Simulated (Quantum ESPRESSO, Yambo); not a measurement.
# WSe2 (P6_3/mmc): Bethe-Salpeter spectra with Yambo, part 2 of 2

Wanted: excitons and ε₂ of WSe2 (P6_3/mmc).

Quantum ESPRESSO 7.5 and Yambo 5.3.0; PBE and many-body steps on it, plane waves. Known limits of the many-body steps: not at the basis limit; no spin-orbit coupling in some runs; coarse k mesh; bindings not settled in the k mesh.

So far. Step 4 (Screening and self-energy, 3×3×1 mesh, 159 bands …): The gap on the mesh goes from 1.33 eV to 1.89 eV, a correction of +0.56 eV. Step 5 (Empty states on the mesh, 3×3×1 mesh, 180 bands): On this mesh the gap is 1.205 eV.

The database entry behind the starting cell differs from later determinations by our own check (a about 0.2 % long), so it need not match the best structure at ambient conditions.

**7. Excitons**

Light makes an electron and a hole together. The Bethe-Salpeter equation adds their screened attraction and their exchange, in a window of bands around the gap.

This step: Bethe-Salpeter equation on PBE with a scissors shift with spin-orbit coupling, plane waves, norm-conserving pseudopotentials.

The input, bse3.in:

```
optics
bss
bse
em1s
dipoles
rim_cut
RandQpts= 1000000
RandGvec= 1 RL
Chimod= "HARTREE"
BSKmod= "SEX"
BSEmod= "resonant"
BSSmod= "d"
BSENGexx= 20 Ry
BSENGBlk= 4 Ry
% BSEQptR
 1 | 1 |
%
% BSEBands
 119 | 132 |
%
% BEnRange
 0 | 4 | eV
%
% BDmRange
 0.1 | 0.1 | eV
%
BEnSteps= 81
% BLongDir
 1 | 0 | 0 |
%
% BndsRnXs
 89 | 180 |
%
NGsBlkXs= 4 Ry
% LongDrXs
 1 | 1 | 1 |
%
% KfnQP_E
 0.612 | 1.0 | 1.0 |
%
WRbsWF
FFTGvecs= 47 Ry
```

Command:

```
$ OMP_NUM_THREADS=4 mpirun -n 2 yambo -F bse3.in -J bse3 -C bse3 > bse3.log
```

Output:

```text
 Yambo, version 5.3.0

 [02] CORE Variables Setup
 =========================

  [... cell, symmetries and grids as in the set-up ...]

  [02.05] Energies & Occupations
  ==============================

  [X] === General ===
  [X] Electronic Temperature                        :  0.000000  0.000000 [eV K]
  [X] Bosonic    Temperature                        :  0.000000  0.000000 [eV K]
  [X] Finite Temperature mode                       : no
  [X] El. density                                   :  0.10199E+25 [cm-3]
  [X] Fermi Level                                   :  14.04336 [eV]

  [X] === Gaps and Widths ===
  [X] Conduction Band Min                           :  1.204528 [eV]
  [X] Valence Band Max                              :  0.000000 [eV]
  [X] Filled Bands                                  :  124
  [X] Empty Bands                                   :  125  180
  [X] Direct Gap                                    :  1.312105 [eV]
  [X] Direct Gap localized at k                     :  3
  [X] Indirect Gap                                  :  1.204528 [eV]
  [X] Indirect Gap between kpts                     :  1  3
  [X] Last valence band width                       :  1.354611 [eV]
  [X] 1st conduction band width                     :  1.203954 [eV]

 [03] Transferred momenta grid and indexing
 ==========================================

 [BZ sampling] Q-grid is User defined and/or read from the database

 IBZ Q-points                                      :  3
 BZ  Q-points                                      :   9

 K/Q-points units:
 rlu = crystal or reduced units; cc = cartesian coordinates; iku = interal k-units

 Q [1]          [rlu]:  0.000000  0.000000  0.000000
 Q [2]          [rlu]: -0.24284E-17  0.33333       0.0000
 Q [3]          [rlu]:  0.333333  0.333333  0.000000

  [03.01] X + BSE indexes
  =======================

   [03.01.01] Sigma indexes
   ========================

 [04] Coloumb potential Random Integration (RIM)
 ===============================================

  [04.01] RIM initialization
  ==========================

  * Diagonal components only detected *

  8 x (sBL volume)        :  0.268737 [a.u.]
  sBZ random points       :  1000000
  Points outside the sBZ  :   7993074
  RL volume               :  0.302330 [a.u.]
  Integrated volume       :  0.302592 [a.u.]

  [04.02] RIM integrals
  =====================

  Gamma point sphere radius             :  0.117056 [a.u.]
  Points outside the sphere             :   799766
  [Int_sBZ(q=0) 1/q^2]*(Vol_sBZ)^(-1/3) =:  7.607998
                                 should be <:  7.795600

  Summary of Coulomb integrals for non-metallic bands |Q|[au] RIM/Bare

  Q [1] 0.100000E-4 0.975935 * Q [2] 0.388985 1.109779
  Q [3] 0.673742 1.036777

 [05] External/Internal QP corrections
 =====================================

 [QP_apply] Action to be applied: USER defined scissor

  [05.01]  QP corrections report
  ==============================

  [K+QP] === General ===
  [K+QP] Electronic Temperature                     :  0.000000  0.000000 [eV K]
  [K+QP] Bosonic    Temperature                     :  0.000000  0.000000 [eV K]
  [K+QP] Finite Temperature mode                    : no
  [K+QP] El. density                                :  0.10199E+25 [cm-3]
  [K+QP] Fermi Level                                :  0.000000 [eV]

  [K+QP] === Gaps and Widths ===
  [K+QP] Conduction Band Min                        :  1.816528 [eV]
  [K+QP] Valence Band Max                           :  0.000000 [eV]
  [K+QP] Filled Bands                               :  124
  [K+QP] Empty Bands                                :  125  180
  [K+QP] Direct Gap                                 :  1.924105 [eV]
  [K+QP] Direct Gap localized at k                  :  3
  [K+QP] Indirect Gap                               :  1.816528 [eV]
  [K+QP] Indirect Gap between kpts                  :  1  3
  [K+QP] Last valence band width                    :  1.354611 [eV]
[...]

 [11] Game Over & Game summary
```

Hardware: 2 MPI ranks of Arm Neoverse V1, shared host.

This step gave:

```yaml
transitions_in_the_window: 432
direct_gap_of_the_transition_levels: 1.924 eV
lowest_state: 1.429 eV
first_strong_exciton_over_a_fiftieth_of_the_strongest_listed: 1.540 eV
binding_of_the_lowest_state_below_the_direct_gap: 0.4953 eV
coulomb_term_of_one_mesh_cell: 0.2342 eV
```

The lowest state lies at 1.429 eV, 0.495 eV under the direct gap.

Lines within 3 meV are set at the lowest of them, and the highest group, which the list may cut short, is left out; lines within 3 meV are set at the lowest of them, and the highest group, which the list may cut short, is left out. Exciton lines, with heights relative to the strongest:

| position (eV) | lines merged | strength, relative |
| --- | --- | --- |
| 1.429 | 2 | 0.0 |
| 1.437 | 1 | 0.0 |
| 1.449 | 1 | 0.0 |
| 1.540 | 4 | 100 |
| 1.857 | 8 | 74 |

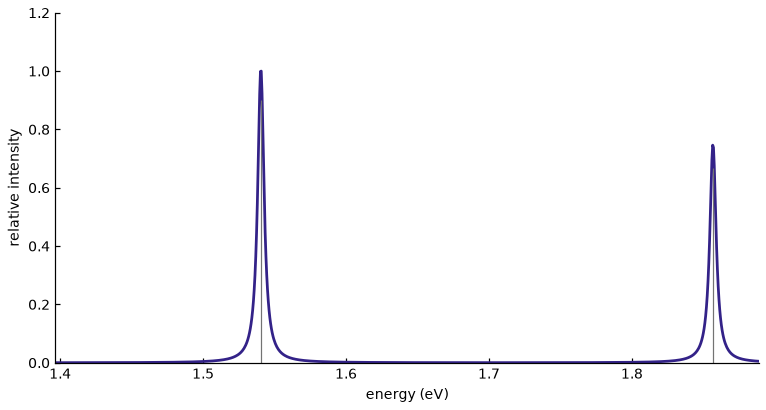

The exciton spectrum, broadened with Lorentzians of width 0.0053 eV; bars mark the lines.

The ε₂ has structure finer than the step of the table below, so its rows give means over 0.25 eV, whole bins alone (the curve runs from 0 to 4 eV). Peaks (eV: height): BSE 1.550: 42.5, 1.850: 35.2, 3.050: 13.4, 3.550: 19.8; no electron-hole interaction 2.000: 58.0, 2.450: 32.3.

Field along x; broadening 0.1 eV; transition window only. Limits: finite bands, cutoff and mesh; coarse k mesh. Table of ε₂ by photon energy; means over each step:

| photon energy (eV) | BSE | no electron-hole interaction |
| --- | --- | --- |
| 0.25 | 0.460 | 0.308 |
| 0.50 | 0.662 | 0.405 |
| 0.75 | 1.05 | 0.561 |
| 1.00 | 2.03 | 0.841 |
| 1.25 | 6.17 | 1.43 |
| 1.50 | 29.6 | 3.11 |
| 1.75 | 26.6 | 12.9 |
| 2.00 | 23.5 | 42.6 |
| 2.25 | 10.5 | 17.1 |
| 2.50 | 3.42 | 22.3 |
| 2.75 | 3.47 | 5.40 |
| 3.00 | 10.2 | 4.37 |
| 3.25 | 10.1 | 9.18 |
| 3.50 | 14.8 | 5.65 |
| 3.75 | 12.1 | 7.63 |

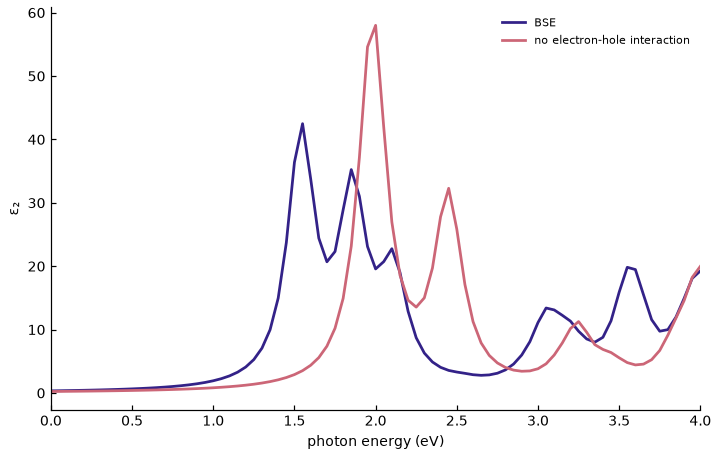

ε₂, plotted against photon energy.

**8. Spectrum in a wider window**

The input, bse4.in:

```
optics
bss
bse
em1s
dipoles
rim_cut
RandQpts= 1000000
RandGvec= 1 RL
Chimod= "HARTREE"
BSKmod= "SEX"
BSEmod= "resonant"
BSSmod= "h"
BSENGexx= 20 Ry
BSENGBlk= 4 Ry
% BSEQptR
 1 | 1 |
%
% BSEBands
 101 | 144 |
%
% BEnRange
 0 | 7 | eV
%
% BDmRange
 0.1 | 0.1 | eV
%
BEnSteps= 141
% BLongDir
 1 | 0 | 0 |
%
% BndsRnXs
 89 | 180 |
%
NGsBlkXs= 4 Ry
% LongDrXs
 1 | 1 | 1 |
%
% KfnQP_E
 0.612 | 1.0 | 1.0 |
%
BSHayTrs= -0.02
FFTGvecs= 47 Ry
```

Command:

```
$ OMP_NUM_THREADS=4 mpirun -n 2 yambo -F bse4.in -J bse4,bse3_W -C bse4 > bse4.log
```

Output:

```text
 Yambo, version 5.3.0

 [02] CORE Variables Setup
 =========================

  [... cell, symmetries and grids as in the set-up ...]

  [02.05] Energies & Occupations
  ==============================

  [X] === General ===
  [X] Electronic Temperature                        :  0.000000  0.000000 [eV K]
  [X] Bosonic    Temperature                        :  0.000000  0.000000 [eV K]
  [X] Finite Temperature mode                       : no
  [X] El. density                                   :  0.10199E+25 [cm-3]
  [X] Fermi Level                                   :  14.04336 [eV]

  [X] === Gaps and Widths ===
  [X] Conduction Band Min                           :  1.204528 [eV]
  [X] Valence Band Max                              :  0.000000 [eV]
  [X] Filled Bands                                  :  124
  [X] Empty Bands                                   :  125  180
  [X] Direct Gap                                    :  1.312105 [eV]
  [X] Direct Gap localized at k                     :  3
  [X] Indirect Gap                                  :  1.204528 [eV]
  [X] Indirect Gap between kpts                     :  1  3
  [X] Last valence band width                       :  1.354611 [eV]
  [X] 1st conduction band width                     :  1.203954 [eV]

 [03] Transferred momenta grid and indexing
 ==========================================

 IBZ Q-points                                      :  3
 BZ  Q-points                                      :   9

 K/Q-points units:
 rlu = crystal or reduced units; cc = cartesian coordinates; iku = interal k-units

 Q [1]          [rlu]:  0.000000  0.000000  0.000000
 Q [2]          [rlu]: -0.24284E-17  0.33333       0.0000
 Q [3]          [rlu]:  0.333333  0.333333  0.000000

 [04] Coloumb potential Random Integration (RIM)
[...]
[coarse-grid] Minimum Bare Gap        [ev]:  1.204528
  [coarse-grid] Minimum Gap Correction  [ev]:  0.612000

  Eqp @ K [1]
  -208.1849 -208.1849 -208.1849 -208.1849 -208.1848 -208.1848 -208.1848 -208.1848
  -151.6642 -151.6642 -151.6642 -151.6642 -151.6641 -151.6641 -151.6641 -151.6641
  -145.8059 -145.8059 -145.8059 -145.8059 -145.8058 -145.8058 -145.8058 -145.8058
[...]
[... 11 further rows ...]
[...]
14.58287  14.58287  15.88326  15.88329
  Eqp @ K [2]
[...]
[... 11 further rows ...]
[...]
15.80438  15.80439  15.88238  15.88243
  Eqp @ K [3]
[...]
-47.53869 -47.53869 -47.53796 -47.53796 -45.61778 -45.61778 -45.60681 -45.60681
     [... 11 further rows ...]
   13.56029  13.56029  13.71326  13.71326  14.26293  14.26293  14.98258  14.98258
   16.51017  16.51024  16.55558  16.55631

 [06] Dipoles
 ============

  [06.01] Setup: observables and procedures
  =========================================

  [WARNING] [r,Vnl^pseudo] included in position and velocity dipoles.

  [WARNING] In case H contains other non local terms, these are neglected

 [07] Static Dielectric Matrix
 =============================

    [08.01.05.02] Main kernel loop
    ==============================

    [08.01.05.03] Wave-Function Phases
    ==================================

    [BSE] WF phases found       :  26.64141 [o/o]

   [08.01.06] BSE solver(s) @q1
   ============================

   [08.01.07] Haydock Solver in the optics basis @q1 using the hermitian scheme
   ============================================================================

   Accuracy (requested)      : -0.020000 [o/o]

   [WARNING] [EPS_extend] Possible inaccuracy in the EPS prolungation

   [WARNING] [EPS_extend] Possible inaccuracy in the EPS prolungation

   [WARNING] [EPS_extend] Possible inaccuracy in the EPS prolungation

[...]
[WARNING] [EPS_extend] Possible inaccuracy in the EPS prolungation

   [WARNING] [EPS_extend] Possible inaccuracy in the EPS prolungation
   Iterations                :  157

 [11] Game Over & Game summary
```

This step gave:

```yaml
transitions_in_the_window: 4320
direct_gap_of_the_transition_levels: 1.924 eV
```

**9. The runs together**

| run | mesh | transitions | broadening (eV) | direct gap (eV) | lowest state (eV) | binding (eV) | mesh cell's term (eV) | tallest peak (eV) | height |
| --- | --- | --- | --- | --- | --- | --- | --- | --- | --- |
| excitons | 3×3×1 | 432 | 0.1 | 1.924 | 1.429 | 0.495 | 0.234 | 1.55 | 42.5 |
| spectrum in a wider window | 3×3×1 | 4320 | 0.1 | 1.924 | - | - | - | 1.55 | 44.2 |

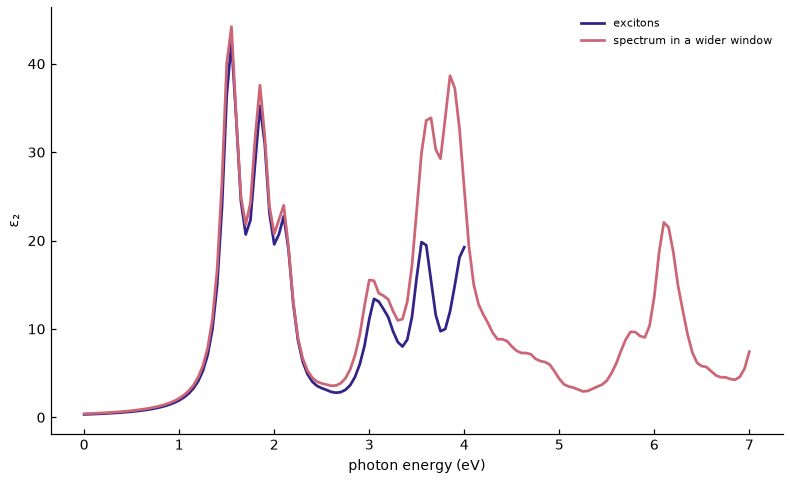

The spectra of the runs.

**10. Results**

| Property | Result |
| --- | --- |
| excitons | lowest state 1.429 eV |
| spectrum in a wider window | tallest peak 1.6 eV |

On the 3×3×1 mesh the lowest exciton lies at 1.429 eV, 0.495 eV below the direct gap; one cell of the mesh carries a screened Coulomb term of 0.23 eV by a cubic estimate, rough for this lattice, so this binding is not shown settled. That state is dark or weak; the first strong one lies at 1.540 eV. Bindings below are those of the lowest state. Spectrum in a wider window, against «excitons (3×3×1)»: the tallest peak stays (keys changed: BSEBands, BSSmod, BEnSteps, BEnRange, BSHayTrs and the band window). Lines within a few meV of each other can be one level split by numerical noise, or distinct levels. Screening is static and electronic alone, and only transitions inside the band window count. The 3×3×1 mesh is coarse for this cell, which bears on the long-range parts of exchange and screening.

[Paths, hosts, dates, memory and timing lines, banners, echoed tables and standing remarks are left out of the program output.]

[Logs are printed without paths, hosts, clocks, repeated set-up lines and the standing remarks that a program may print on its own settings, such as how far it seeks lower states.]

[Runs of the session that timed out or met a known fault of the program may be left out.]

[Hosts, paths, dates, database ids (printed as entryN), source tags and the programs' standing remarks are cut or masked in the printed files.]
